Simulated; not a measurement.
# Monolayer H-WTe2: surface electronic structure, part 3 of 3

Aim: the bands that angle-resolved photoemission would see on monolayer H-WTe2, and the vacuum level.

DFT, PBEsol, plane-wave PAW, default files, scalar-relativistic (the session's first sound run).

So far, gap on the k-mesh (eV): step 3 (relaxation) 0.990; step 4 (layer-resolved bands, DOS and potential) 0.992.

### Step 5. With spin–orbit coupling

This step: DFT, PBEsol, plane-wave PAW, default files, with spin-orbit coupling.

Spin–orbit coupling splits and shifts levels of heavy atoms, so the bands are solved again with spinors.

Contents of input.yaml:

```yaml
crystal:
  lattice:
    - [3.5609914509, -3.0e-10, 0.0]
    - [-1.7804957252, 3.0839090593, 0.0]
    - [0.0, 0.0, 18.5855911033]
  atoms:
    - { symbol: Te, position: [0.3333333333, 0.6666666667, 0.595830715] }
    - { symbol: W, position: [0.6666666667, 0.3333333333, 0.5000412037] }
    - { symbol: Te, position: [0.3333333333, 0.6666666667, 0.4042246174] }
kpoints:
  mp_grid: { grid: [12, 12, 1] }
  band_path:
    path:
      - [0.3333333333333, 0.3333333333333, 0.0]
      - [0.0, 0.0, 0.0]
      - [0.5, 0.0, 0.0]
      - [0.3333333333333, 0.3333333333333, 0.0]
    npoints: 20
scf:
  occupations: { method: fermi_dirac, width: 0.02 }
  n_extra_bands: 16
hamiltonian:
  xc: pbesol
  pseudopotentials: { kind: paw_fr }
output:
  forces: true
  write_potential: true
  volumetric_format: []
  fatbands: true
magnetization:
  noncollinear: true
  spin_orbit: true
```

Command:

```console
> dft run input.yaml --threads 2 --pin off --max-ram 4096MiB --backend cpu --events-out ev --progress --plain --runs-dir out
```

Numbers of over 12 decimals in the logs are rounded to 6 here.

The log of the run:

```text
[...]
non-collinear run that drives no moment, with spin-orbit: no starting moment large enough to seed its density (crystal.atoms[].spin), no starting occupations that ask for one, no magnetisation constraint and no magnetic field, so the semilocal B_xc is pinned to zero
Crystal: 3 atoms, lattice volume = 204.103 Å³
Basis set: ecut = 420 eV, 3945 PW (Γ), exchange–correlation on 48×48×250 points (8 copies of the dense FFT grid, shifted against one another)
Bands: 62, of which v1, the nominal top of the filled ones, is band 46 counted from 1 (45 counted from 0)
Symmetry: 12 space group operations + 12 with time reversal
[...]
k-points: 19 of 144 (time reversal used)
Projection manifold: j_resolved (fully-relativistic pseudo-atomic orbitals)
[...]
SCF iter   1: F=—  HF=-24089.605978 eV  |F-HF|=—  |Δ(HF+E_count)|=         —  Δρ=1.80e-2  dr2=2.32e0  dr2_m=0.00e0 (ungated)  ethr=3.10e-3  |M|=0.00e0 ∫|m|=0.00e0 μB  |m|>n=0.0e0 m-floor=0.0e0 τ_xc=0.0e0  β_m=0.30  ⟨swp⟩=11.0  Hψ=6903  notcnv=0  defer=50
[...]
spin=Noncollinear: Resta preconditioning applied to the charge; magnetization (m_x, m_y, m_z) channels mix plain (no charge-response kernel on spin).
SCF iter   2: F=—  HF=-24089.273358 eV  |F-HF|=—  |Δ(HF+E_count)|=   3.33e-1  Δρ=1.30e-2  dr2=3.59e-1  dr2_m=0.00e0 (ungated)  ethr=3.10e-3  |M|=0.00e0 ∫|m|=0.00e0 μB  |m|>n=0.0e0 m-floor=0.0e0 τ_xc=0.0e0  β_m=0.34  ⟨swp⟩=2.7  Hψ=1571  notcnv=0  defer=182
[...]
SCF iter   9: F=-24089.166249 eV  HF=-24089.166249 eV  |F-HF|=6.09e-8  |Δ(HF+E_count)|=   1.03e-7  Δρ=2.15e-6  dr2=7.46e-8  dr2_m=0.00e0 (ungated)  ethr=2.17e-10  |M|=0.00e0 ∫|m|=0.00e0 μB  |m|>n=0.0e0 m-floor=0.0e0 τ_xc=0.0e0  ⟨swp⟩=22.4  Hψ=10901  notcnv=0
SCF 1 converged in 9 iterations: F = -24089.166249 eV  dr2 = 7.46e-8
[...]
SCF converged after 9 iterations
Magnetization: |M| = 0.0000 μB,  M = (+0.0000, +0.0000, +0.0000) μB
Absolute magnetization: 0.0000 μB (∫|m|)
  site 0: m = (+0.0000, +0.0000, +0.0000) μB, |m| = 0.0000 μB  (R = 1.12 Å)
  site 1: m = (+0.0000, +0.0000, +0.0000) μB, |m| = 0.0000 μB  (R = 1.12 Å)
  site 2: m = (+0.0000, +0.0000, +0.0000) μB, |m| = 0.0000 μB  (R = 1.12 Å)
Free energy (F): -24089.166249 eV
[...]
Internal energy: -24089.166249 eV  (E = F + TS)
E sigma→0 (E₀):  -24089.166249 eV
Fermi energy:    2.227930 eV
[...]
--- Forces (eV/Å), atoms counted from 1 ---
  atom   1  Te     0.00000000     0.00000000     0.06983991
  atom   2  W      0.00000000    -0.00000000     0.00000000
  atom   3  Te     0.00000000     0.00000000    -0.06983991
  max |Σ_I F_I| component: 2.31e-17 eV/Å
--- Band table (eV; the first three rows and the last of 19) ---
  k-point 0: bands = [... 42 lower, 0.8817, 0.8817, 1.3363, 1.3363, 4.3333, 4.3333, 4.7710, 4.7710, ... 12 higher]
  k-point 1: bands = [... 42 lower, 0.8170, 0.8170, 1.3070, 1.3070, 4.2031, 4.2031, 4.3890, 4.3890, ... 12 higher]
  k-point 2: bands = [... 42 lower, 0.6632, 0.6632, 1.1530, 1.1530, 3.6738, 3.6738, 3.9527, 3.9527, ... 12 higher]
  k-point 18: bands = [... 42 lower, -0.2508, -0.1750, 1.3946, 1.8878, 2.5703, 2.6135, 3.8342, 3.8389, ... 12 higher]
```

Wall time 2.7 min (2 threads of Arm Neoverse V2, shared host); peak memory 1.1 GiB; 5.4 min of CPU time.

This step gave:

* free energy: -24089.1662 eV
* Fermi energy: 2.228 eV
* gap by band count: 0.6825 eV
* gap on the path: 0.682 eV
* ionisation potential, upper face: 4.535 eV
* upper vacuum level less the lowest empty level (Kohn–Sham affinity): 3.853 eV
* ionisation potential, lower face: 4.535 eV

Electronic bands along the path, in eV, zero at the Fermi level; v1 is the highest filled band, c1 the lowest empty one:

```
point     v4     v3     v2     v1    c1    c2    c3    c4
    K  -2.48  -2.40  -0.83  -0.34  0.34  0.39  1.61  1.61
    Γ  -1.35  -1.35  -0.89  -0.89  2.10  2.10  2.54  2.54
    M  -1.60  -1.60  -1.11  -1.11  0.99  0.99  1.50  1.50
    K  -2.48  -2.40  -0.83  -0.34  0.34  0.39  1.61  1.61
```

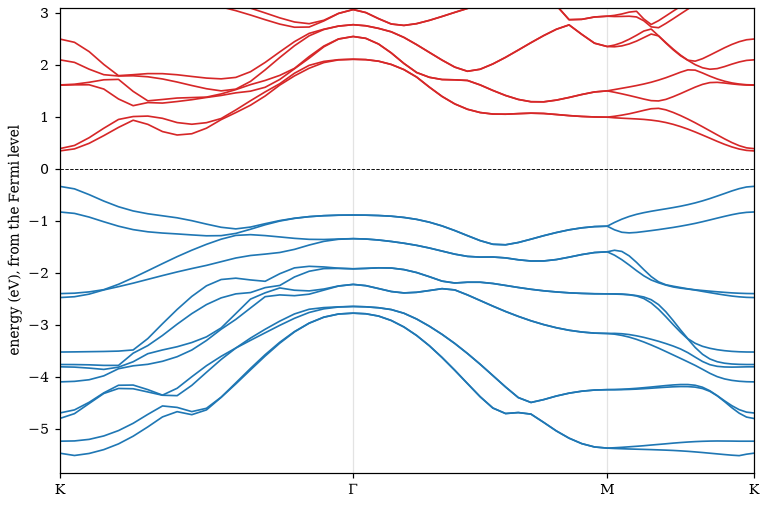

Electronic bands along the path; lines of filled and empty bands in two colours.

Side by side:

```
                                                                quantity  this run  base run  difference
                                   ionisation potential, upper face (eV)    4.5355    4.8299      -0.294
upper vacuum level less the lowest empty level (Kohn–Sham affinity) (eV)    3.8535    3.8376      0.0159
```

The two runs differ clearly in the ionisation potential, upper face: 4.54 eV against 4.83 eV.

### Step 6. Core holes

This step: DFT, PBEsol, plane-wave PAW, default files, scalar-relativistic.

System of this step: Te2W. The cell holds 12 atoms: 8 Te and 4 W. Its edges and angles: a = 7.122 Å, b = 7.122 Å, c = 18.586 Å, α = 90.0°, β = 90.0°, γ = 120.0°. It derives from Te2W. How the cell was made: sheets cut from a layered crystal; 1 sheet. Regions: L1, 4 atoms (4 Te); L2, 4 atoms (4 W); L3, 4 atoms (4 Te). Vacuum lies along c.

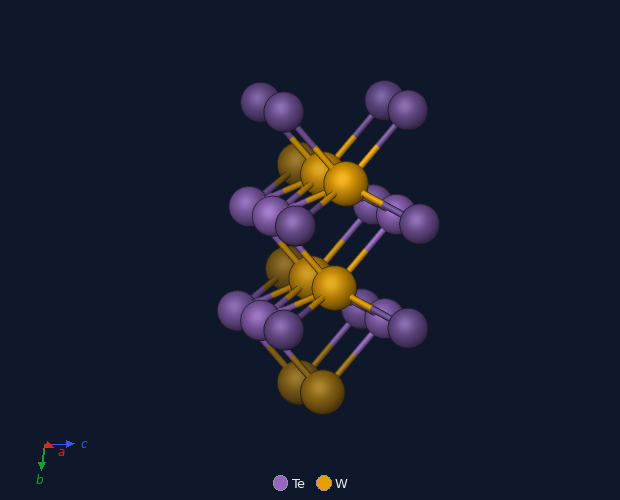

The cell of this step (tellurium purple, tungsten orange). Some periodic images of atoms are drawn too.

One site of each element is chosen, so the run gives levels and no shifts between sites. Each chosen atom gets a core hole in a self-consistent pass of its own, in a cell repeated 2×2×1 to part the hole from its images.

Contents of input.yaml:

```yaml
crystal:
  lattice:
    - [7.1219829017, -6.0e-10, 0.0]
    - [-3.5609914504, 6.1678181185, 0.0]
    - [0.0, 0.0, 18.5855911033]
  atoms:
    - { symbol: Te, position: [0.1666666667, 0.3333333333, 0.595830715] }
    - { symbol: Te, position: [0.1666666667, 0.8333333333, 0.595830715] }
    - { symbol: Te, position: [0.6666666667, 0.3333333333, 0.595830715] }
    - { symbol: Te, position: [0.6666666667, 0.8333333333, 0.595830715] }
    - { symbol: W, position: [0.3333333333, 0.1666666667, 0.5000412037] }
    - { symbol: W, position: [0.3333333333, 0.6666666667, 0.5000412037] }
    - { symbol: W, position: [0.8333333333, 0.1666666667, 0.5000412037] }
    - { symbol: W, position: [0.8333333333, 0.6666666667, 0.5000412037] }
    - { symbol: Te, position: [0.1666666667, 0.3333333333, 0.4042246174] }
    - { symbol: Te, position: [0.1666666667, 0.8333333333, 0.4042246174] }
    - { symbol: Te, position: [0.6666666667, 0.3333333333, 0.4042246174] }
    - { symbol: Te, position: [0.6666666667, 0.8333333333, 0.4042246174] }
kpoints:
  mp_grid: { grid: [3, 3, 1] }
scf:
  occupations: { method: fermi_dirac, width: 0.02 }
  n_extra_bands: 8
hamiltonian:
  xc: pbesol
  pseudopotentials: { kind: paw }
output:
  forces: true
  write_potential: true
  volumetric_format: []
  core_levels:
    shells: { Te: "3d", W: "4f" }
    counted_from: conduction_bottom
    add_spin: false
```

The log of the run:

```text
[...]
Crystal: 12 atoms, lattice volume = 816.411 Å³
Basis set: ecut = 420 eV, 15933 PW (Γ), exchange–correlation on 96×96×250 points (8 copies of the dense FFT grid, shifted against one another)
Bands: 100, of which v1, the nominal top of the filled ones, is band 92 counted from 1 (91 counted from 0)
Symmetry: 48 space group operations
[...]
k-points: 3 of 9 (time reversal used)
[...]
SCF iter   1: F=—  HF=-96238.987238 eV  |F-HF|=—  |Δ(HF+E_count)|=         —  Δρ=3.03e-3  dr2=5.78e-2  ethr=1.77e-3  ⟨swp⟩=8.0  Hψ=1258  notcnv=0
[...]
SCF iter   7: F=-96239.002552 eV  HF=-96239.002551 eV  |F-HF|=2.01e-7  |Δ(HF+E_count)|=   2.32e-6  Δρ=3.01e-6  dr2=9.93e-8  ethr=5.43e-11  ⟨swp⟩=15.3  Hψ=2756  notcnv=0
SCF 1 converged in 7 iterations: F = -96239.002552 eV  dr2 = 9.93e-8
[...]
── core hole 1/2: 3d of Te 0 ──
── 3d of Te 0: 573.137 eV over the cell without the hole, in 10 iterations ──
── core hole 2/2: 4f of W 4 ──
── 4f of W 4: 33.038 eV over the cell without the hole, in 11 iterations ──
SCF converged after 7 iterations
Free energy (F): -96239.002552 eV
[...]
Internal energy: -96239.002552 eV  (E = F + TS)
E sigma→0 (E₀):  -96239.002552 eV
Fermi energy:    2.094799 eV
[...]
--- Forces (eV/Å), atoms counted from 1 ---
  atom   1  Te    -0.00000000    -0.00000000     0.06542988
  atom   2  Te    -0.00000000    -0.00000000     0.06542988
  atom   3  Te    -0.00000000    -0.00000000     0.06542988
  atom   4  Te    -0.00000000    -0.00000000     0.06542988
  atom   5  W      0.00000000     0.00000000    -0.00000000
  atom   6  W      0.00000000     0.00000000    -0.00000000
  atom   7  W      0.00000000     0.00000000    -0.00000000
  atom   8  W      0.00000000     0.00000000     0.00000000
  atom   9  Te    -0.00000000    -0.00000000    -0.06542988
  atom  10  Te    -0.00000000    -0.00000000    -0.06542988
  atom  11  Te    -0.00000000    -0.00000000    -0.06542988
  atom  12  Te    -0.00000000    -0.00000000    -0.06542988
  max |Σ_I F_I| component: 3.70e-17 eV/Å
--- Band table (eV) ---
  k-point 0: bands = [... 88 lower, 1.0123, 1.0123, 1.0123, 1.1895, 3.2955, 3.2955, 3.2955, 3.6281, ... 4 higher]
  k-point 1: bands = [... 88 lower, 0.6714, 1.0474, 1.1814, 1.1814, 3.2598, 3.2598, 3.2997, 3.5084, ... 4 higher]
  k-point 2: bands = [... 88 lower, 0.9561, 0.9561, 0.9561, 1.5999, 2.5897, 3.0421, 3.0421, 3.0421, ... 4 higher]
--- Core levels from the conduction bottom, as differences alone (as output.core_levels.counted_from types it; a hole's nearest image at 7.1 Å) ---
  the holes have no spin, as output.core_levels.add_spin types it
  atom         alike  shell      binding/eV   shift/eV difference/eV images/eV   SCF
  Te 0             8     3d               –     +0.000       573.137         –    10
  W 4              4     4f               –     +0.000        33.038         –    11
  the dataset of Te with a 3d hole: scattering error 0.004 eV; free atom: scalar-relativistic, large and small components
  the two lines of Te's 3d: 3d3/2 +6.212 eV and 3d5/2 -4.142 eV off its levels, 2 : 3 in strength
  the dataset of W with a 4f hole: scattering error 0.074 eV; outside its bounds: its channels together can move a line by 0.076 eV; free atom: scalar-relativistic, large and small components
  the two lines of W's 4f: 4f5/2 +1.218 eV and 4f7/2 -0.914 eV off its levels, 3 : 4 in strength
```

Elapsed: 48 s, on 2 threads; peak memory 1.3 GiB; 94 s of CPU time.

This step gave:

* free energy: -96239.0026 eV
* Fermi energy: 2.095 eV
* symmetry operations: 48
* gap on the k-mesh: 0.9898 eV
* ionisation potential, upper face: 4.829 eV
* upper vacuum level less the lowest empty level (Kohn–Sham affinity): 3.839 eV
* ionisation potential, lower face: 4.829 eV

Each level is the free energy with the hole less that without it. The electron stays in the lowest empty state, so these are excitation energies, not binding energies. The hole's nearest image is 7.1 Å away, and the holes carry no spin, so absolute levels are rough.

```
atom   region  shell  level (eV)  shift (eV)     j lines (eV)                 doubts
 Te1  layer 1     3d      573.14           -  579.35 / 569.00                      -
  W5  layer 2     4f       33.04           -    34.26 / 32.12  dataset error 0.07 eV
```

Levels of p, d and f shells are means over their two j lines, weighted by degeneracy; the splitting comes from the atom's own solve. 

### Step 7. Outcome

| Property | Result |
| --- | --- |
| ionisation potential | 4.83 eV |
| electron affinity (Kohn–Sham) | 3.84 eV |

**Reading.** The valence top of monolayer H-WTe2 lies 4.83 eV below the vacuum and the lowest empty level 3.84 eV without spin–orbit coupling (4.54 and 3.85 eV with it). The gap on the path is direct at K; with spin–orbit coupling it is direct at K, 0.68 eV. At 21.2 eV the valence spectrum has its highest listed peaks within 10.8 eV at 0.6 eV (W 5d), 1.6 eV (W 5d), 2.5 eV (W 5d), 3.6 eV (W 5d) and 4.7 eV (W 5d). At 1486.7 eV the valence spectrum has its highest listed peaks within 13 eV at 0.6 eV (W 5d), 1.6 eV (W 5d), 2.5 eV (W 5d), 3.6 eV (mixed, W 5d leading) and 4.7 eV (Te 5p). The shell named is the one with most of the intensity, cross sections included, not always the one with most states there. In the main run, from 1486.7 eV towards hard X-rays the Te 5s share grows by 10 points, as its cross section falls more slowly with photon energy than those of the shells it gains on. With spin-orbit coupling on, the gap goes from 0.99 to 0.68 eV. The structure comes from a computed Materials Project entry, not from a measurement. This polytype is metastable: WTe2 sheets take the distorted T′ form. The in-plane lattice is the parent's, not this functional's own, and band edges are sensitive to such strain. Where the run itself named no band edges, the ionisation potential and affinity are read from the edges along the path. The affinity uses the Kohn–Sham gap, which is too small, so the true affinity is lower and the true ionisation potential usually higher.

[Logs are printed without paths, hosts, clocks, repeated set-up lines and the standing remarks that a program may print on its own settings, such as how far it seeks lower states.]

[Hosts, paths, dates, database ids (printed as entryN), source tags and the programs' standing remarks are cut or masked in the printed files.]

[Maps of the electrostatic potential energy from the program leave out the sawtooth potential of an applied field or a dipole correction, so their vacuum need not be flat; work functions include it.]
